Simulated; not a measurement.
# YbInCu₄: single-point calculation

The run: single-point calculation of YbInCu₄ (6 atoms in the cell). Method and program: DFT PBEsol, scalar-relativistic, plane waves, PAW, no spin polarisation.

The structure derives from an entry of the Crystallography Open Database. Figures and captions count atoms from 1; the log counts them from 0 in places.

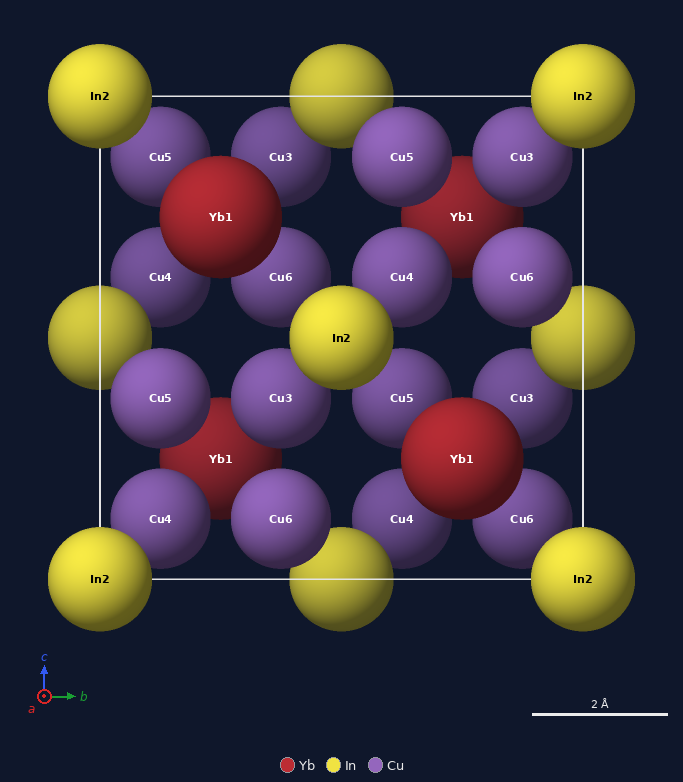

Fig. 1: The structure as given in the input (spheres-only view of the cell 4 times as large as that of the calculation, set on its symmetry axes, along the a axis; atoms are numbered from 1 in the order of the input). An atom can appear more than once, as a periodic image.

### Summary

| quantity | value |
| --- | --- |
| outcome | converged |
| space group (tolerance 0.01 Å) | F-43m (216) |
| electrons treated | 113 |
| free energy | −45558.4004 eV |
| Fermi energy | 15.423 eV |
| gap on the k-point mesh | none (metallic) |
| pressure | −3.18 GPa |
| largest force (length of the vector) | 0.031 eV/Å |
| hardware | 8 threads of Intel Xeon (Granite Rapids), 32 GiB of memory available, shared host |
| wall time | 0.7 s (CPU time 3.4 s) |
| peak memory | 0.55 GiB |

### The input
```yaml
crystal:
  lattice:
    - [0.0, 3.59063917, 3.59063917]
    - [3.59063917, 0.0, 3.59063917]
    - [3.59063917, 3.59063917, 0.0]
  atoms:
    - { symbol: Yb, position: [0.75, 0.75, 0.75] }
    - { symbol: In, position: [0.0, 0.0, 0.0] }
    - { symbol: Cu, position: [0.3746, 0.8762, 0.3746] }
    - { symbol: Cu, position: [0.3746, 0.3746, 0.8762] }
    - { symbol: Cu, position: [0.3746, 0.3746, 0.3746] }
    - { symbol: Cu, position: [0.8762, 0.3746, 0.3746] }
basis:
  ecutwfc: 420
kpoints:
  mp_grid: { grid: [4, 4, 4] }
hamiltonian:
  xc: pbesol
scf:
  occupations: { method: gaussian, width: 0.1 }
output:
  forces: true
  stress: true
  eigenvalues: true
```

Run as:
```bash
dft run input.yaml --threads 8 --pin off --max-ram 14336MiB --backend cpu --events-out ev --progress --plain --runs-dir out
```

### The program's output
```
Engine: dft, x86_64-unknown-linux-gnu
Pseudopotentials: kind: paw
Pseudopotential: Yb, paw, valence charge 24, recommended cutoff 420 eV (normal), Yb.paw
Pseudopotential: In, paw, valence charge 13, recommended cutoff 420 eV (normal), In.paw
Pseudopotential: Cu, paw, valence charge 19, recommended cutoff 420 eV (normal), Cu.paw
Functional definition: PBEsol
  exchange = pbesol_x
  correlation = pbesol_c
Crystal: 6 atoms, lattice volume = 92.586 Å³
Basis set: ecut = 420 eV, 1837 PW (Γ), exchange–correlation on 72×72×72 points (8 copies of the dense FFT grid, shifted against one another)
Bands: 68, of which v1, the nominal top of the filled ones, is band 57 counted from 1 (56 counted from 0)
Symmetry: 24 space group operations
Space group: F-43m (ITA 216), of the structure as read, at distance tolerance 4.5e-5 Å
k-points: 8 of 64 (time reversal used)
Non-local potential: Yb, projectors of the file, l = 0: 3, l = 1: 2, l = 2: 2, l = 3: 3
Non-local potential: In, projectors of the file, l = 0: 2, l = 1: 2, l = 2: 2, l = 3: 2
Non-local potential: Cu, projectors of the file, l = 0: 3, l = 1: 2, l = 2: 3, l = 3: 1
PAW form: soft (Blöchl's): semilocal exchange-correlation on the pseudo side does not see the compensation charge
PAW frozen core: Yb, regenerated for the run's functional, and the local potential with it (the file was generated under x = pbe(κ = 0.804, μ = 0.2195149727645171), c = pbe(β = 0.06672455060314922))
PAW frozen core: In, regenerated for the run's functional, and the local potential with it (the file was generated under x = pbe(κ = 0.804, μ = 0.2195149727645171), c = pbe(β = 0.06672455060314922))
PAW frozen core: Cu, regenerated for the run's functional, and the local potential with it (the file was generated under x = pbe(κ = 0.804, μ = 0.2195149727645171), c = pbe(β = 0.06672455060314922))
PAW one-centre angular grid: Yb, 590 points (default); XC on 64 Gauss nodes
PAW one-centre angular grid: In, 590 points (default); XC on 64 Gauss nodes
PAW one-centre angular grid: Cu, 590 points (default); XC on 64 Gauss nodes
Initial density: superposition of atomic densities (neutral atoms: chi_scale 0, normalization atom), corrected by the library's trained network
Initial wavefunctions: pseudopotential atomic-orbital guess
Functional: x = pbesol(κ = 0.804, μ = 0.12345679012345678), c = pbesol(β = 0.046)
SCF iter   1: F=—  HF=-45558.421044 eV  |F-HF|=—  |Δ(HF+E_count)|=         —  Δρ=1.47e-2  dr2=1.56e-1  ethr=1.77e-3  ⟨swp⟩=5.6  Hψ=2229  notcnv=0  defer=9
preconditioner: auto → Kerker (q_TF=auto, 2.820 Å⁻¹)  [metal: Δε(μ)=0.068 eV  Ē_g=10.427 eV  σ=0.100 eV  W_gap=0.34  n_scr=26 (ndim 8)  ℏωp=34.3 eV  f_vac=0.000  D(μ)=5.92/eV (n_scr^D=58)]
SCF iter   2: F=—  HF=-45558.403084 eV  |F-HF|=—  |Δ(HF+E_count)|=   1.80e-2  Δρ=6.52e-3  dr2=4.21e-2  ethr=1.38e-4  ⟨swp⟩=2.2  Hψ=1127  notcnv=0  defer=24
SCF iter   3: F=—  HF=-45558.401076 eV  |F-HF|=—  |Δ(HF+E_count)|=   2.01e-3  Δρ=2.76e-3  dr2=7.67e-3  ethr=3.72e-5  ⟨swp⟩=1.2  Hψ=511  notcnv=0  defer=24
SCF iter   4: F=—  HF=-45558.400337 eV  |F-HF|=—  |Δ(HF+E_count)|=   7.38e-4  Δρ=5.51e-4  dr2=4.79e-4  ethr=6.79e-6  ⟨swp⟩=1.4  Hψ=516  notcnv=0  defer=24
SCF iter   5: F=—  HF=-45558.400366 eV  |F-HF|=—  |Δ(HF+E_count)|=   2.84e-5  Δρ=1.74e-4  dr2=2.82e-5  ethr=4.24e-7  ⟨swp⟩=2.0  Hψ=943  notcnv=0  defer=24
SCF iter   6: F=—  HF=-45558.400378 eV  |F-HF|=—  |Δ(HF+E_count)|=   1.21e-5  Δρ=1.71e-4  dr2=1.89e-5  ethr=2.50e-8  ⟨swp⟩=2.4  Hψ=912  notcnv=0  defer=24
SCF iter   7: F=—  HF=-45558.400374 eV  |F-HF|=—  |Δ(HF+E_count)|=   4.13e-6  Δρ=3.13e-5  dr2=6.94e-7  ethr=1.67e-8  ⟨swp⟩=2.0  Hψ=859  notcnv=0  defer=24
SCF iter   8: F=—  HF=-45558.400373 eV  |F-HF|=—  |Δ(HF+E_count)|=   2.92e-7  Δρ=1.29e-5  dr2=1.13e-7  ethr=8.85e-11  ⟨swp⟩=11.2  Hψ=3311  notcnv=0
SCF iter   9: F=-45558.400373 eV  HF=-45558.400373 eV  |F-HF|=9.38e-9  |Δ(HF+E_count)|=   5.28e-8  Δρ=3.40e-6  dr2=1.18e-8  ethr=8.85e-11  ⟨swp⟩=5.0  Hψ=2109  notcnv=0
SCF 1 converged in 9 iterations: F = -45558.400373 eV  dr2 = 1.18e-8
  greatest PAW one-centre occupation: 1.000 electrons in one spin orbital (limit 2), on the Cu atom at site 4 (counted from 0), in its partial waves of l = 0
```

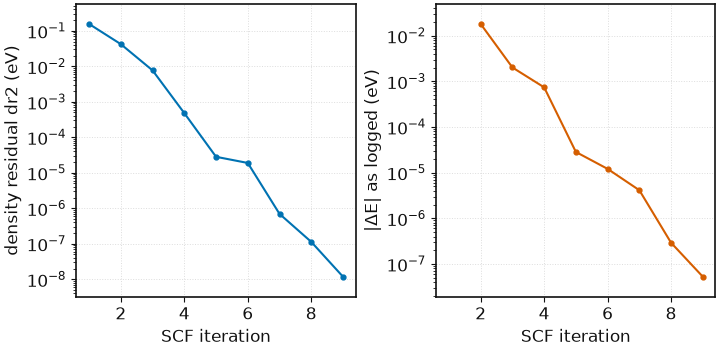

Fig. 2: Convergence of the self-consistent field: density residual dr2 and size of the energy change against the SCF iteration. The residual falls at every step.

```
SCF converged after 9 iterations
Free energy (F): -45558.400373 eV
Harris-Foulkes:  -45558.400373 eV  (|F-HF|=9.38e-9)
Internal energy: -45558.374370 eV  (E = F + TS)
E sigma→0 (E₀):  -45558.387372 eV
Entropy (-TS):   -0.026003 eV (-4.334 meV/atom)
Fermi energy:    15.422912 eV
--- Per-component energies (eV) ---
  E_band       = -1354.595112
  E_kinetic    = 1809.157324
  E_local      = -24090.063547  (includes V_loc(G=0)·N_el)
  E_nonlocal   = 2472.980936
  E_hartree    = 10599.072055
  E_xc         = -736.211060
  E_vxc        = -770.302828  (∫ρ·V_xc dr)
  E_paw        = -17818.548686  (= ΣΔE_a)
  E_vpaw       = -1974.503085  (= ΣTr[D̂ρ^β])
  E_aug_tail   = 0.001027  (compensation charges beyond the density's cutoff)
  E_ewald      = -17796.952324
  E_core_change = 2.189905  (= ΣΔE_core)
  E_smearing   = -0.026003  (= −TS)
  E_closure    = -0.000000  (closes the sum)
  Σ components = -45558.400373   (vs F -45558.400373, Δ=0.00e0)
--- Forces (eV/Å), atoms counted from 1 ---
  atom   1  Yb     0.00000000    -0.00000000    -0.00000000
  atom   2  In    -0.00000000    -0.00000000     0.00000000
  atom   3  Cu     0.01784031    -0.01784031     0.01784031
  atom   4  Cu     0.01784031     0.01784031    -0.01784031
  atom   5  Cu    -0.01784031    -0.01784031    -0.01784031
  atom   6  Cu    -0.01784031     0.01784031     0.01784031
  max |Σ_I F_I| component: 8.67e-17 eV/Å
--- Stress (GPa, compression-positive) ---
       -3.179574       0.000000      -0.000000
        0.000000      -3.179574       0.000000
       -0.000000       0.000000      -3.179574
  P = ⅓ Tr σ = -3.1796 GPa (-31.796 kbar)
--- Band table (eV; the first three rows and the last of 8) ---
  k-point 0: bands = ["-96.6800", "-96.6698", "-96.6698", "-96.6698", "-54.2368", "-54.2252", "-54.2252", "-54.2252", "-54.2198", "-54.2198", "-54.1866", "-54.1866", "-54.1866", "-54.1420", "-54.1420", "-54.1420", "-35.7033", "-8.0321", "-8.0321", "-8.0321", "1.4080", "1.4080", "1.4080", "1.4154", "1.4154", "6.5141", "10.7203", "11.4970", "11.4970", "11.4970", "11.8056", "11.8056", "11.8056", "12.1048", "12.1048", "13.2638", "13.2638", "13.2638", "13.3419", "13.3419", "13.3487", "13.3487", "13.3487", "14.0653", "14.0653", "14.0653", "14.5912", "14.6347", "14.6347", "14.6347", "15.0899", "15.0899", "15.0899", "15.1775", "15.1775", "15.1775", "15.4905", "16.6625", "16.6625", "17.0814", "18.6553", "18.6553", "18.6553", "21.5769", "21.5769", "21.5769", "23.7799", "24.4286"]
  k-point 1: bands = ["-96.6789", "-96.6709", "-96.6698", "-96.6698", "-54.2306", "-54.2230", "-54.2230", "-54.2197", "-54.2163", "-54.2163", "-54.1910", "-54.1910", "-54.1866", "-54.1537", "-54.1433", "-54.1433", "-35.7032", "-8.0406", "-8.0326", "-8.0326", "1.3986", "1.4054", "1.4054", "1.4176", "1.4176", "7.1393", "10.4935", "11.3630", "11.5813", "11.5813", "11.7159", "11.9844", "11.9844", "12.2199", "12.2199", "12.9414", "13.0217", "13.0217", "13.1782", "13.1782", "13.2024", "13.2476", "13.3352", "13.3352", "13.5936", "13.5936", "14.0653", "14.6906", "14.8718", "14.8718", "15.0657", "15.0861", "15.0861", "15.0971", "15.2300", "15.2300", "15.4910", "16.8370", "16.8370", "17.8077", "18.9490", "18.9490", "19.2220", "21.6910", "21.6910", "22.2098", "24.2854", "24.3567"]
  k-point 2: bands = ["-96.6774", "-96.6723", "-96.6698", "-96.6698", "-54.2288", "-54.2223", "-54.2223", "-54.2060", "-54.2060", "-54.2027", "-54.2008", "-54.2008", "-54.1866", "-54.1726", "-54.1445", "-54.1445", "-35.7030", "-8.0489", "-8.0331", "-8.0331", "1.3873", "1.4080", "1.4080", "1.4147", "1.4147", "8.5289", "9.1231", "11.4374", "11.7026", "11.7026", "11.8556", "12.1545", "12.1545", "12.4037", "12.5214", "12.5914", "12.5914", "12.6635", "12.6635", "12.7221", "12.7221", "13.2316", "13.3215", "13.3215", "13.4153", "13.4153", "14.0652", "14.5666", "14.9365", "14.9365", "15.0778", "15.0915", "15.0915", "15.1040", "15.3948", "15.3948", "15.4782", "17.0951", "17.1680", "17.1680", "18.4825", "18.4825", "22.1133", "22.8008", "23.0189", "23.0189", "23.8327", "23.8327"]
  k-point 7: bands = ["-96.6751", "-96.6746", "-96.6698", "-96.6698", "-54.2184", "-54.2182", "-54.2163", "-54.2162", "-54.2046", "-54.2031", "-54.1986", "-54.1975", "-54.1855", "-54.1830", "-54.1483", "-54.1483", "-35.7030", "-8.0425", "-8.0418", "-8.0366", "1.3941", "1.3946", "1.4011", "1.4163", "1.4180", "9.2620", "10.0677", "10.4859", "11.1585", "12.0114", "12.0971", "12.1113", "12.1488", "12.1710", "12.2890", "12.4589", "12.4877", "12.6178", "12.7031", "12.7510", "12.8970", "13.0905", "13.1223", "13.1811", "13.2043", "13.5544", "13.5831", "13.6953", "13.9878", "15.0445", "15.0816", "15.0828", "15.0846", "15.0927", "15.0964", "15.1247", "16.2107", "17.3752", "17.8859", "18.0056", "19.0191", "20.4178", "21.6988", "21.7465", "22.7771", "23.4360", "23.4559", "23.8589"]
```

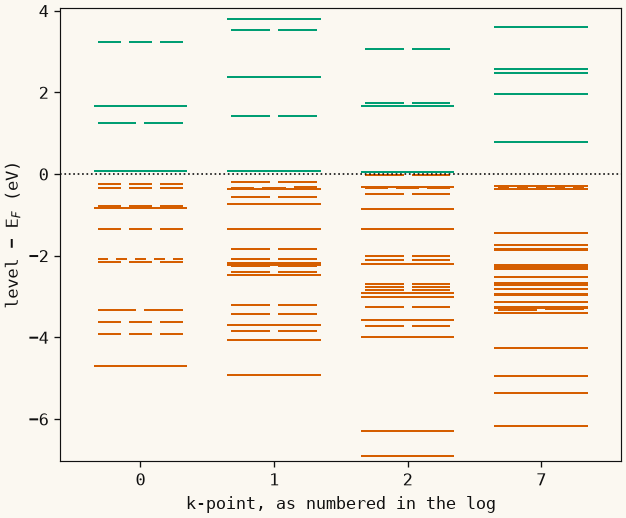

Fig. 3: Kohn–Sham levels near the Fermi level (dotted) at the few k-points that the log prints; levels within 0.02 eV of each other stand side by side. The system is metallic on the full mesh.
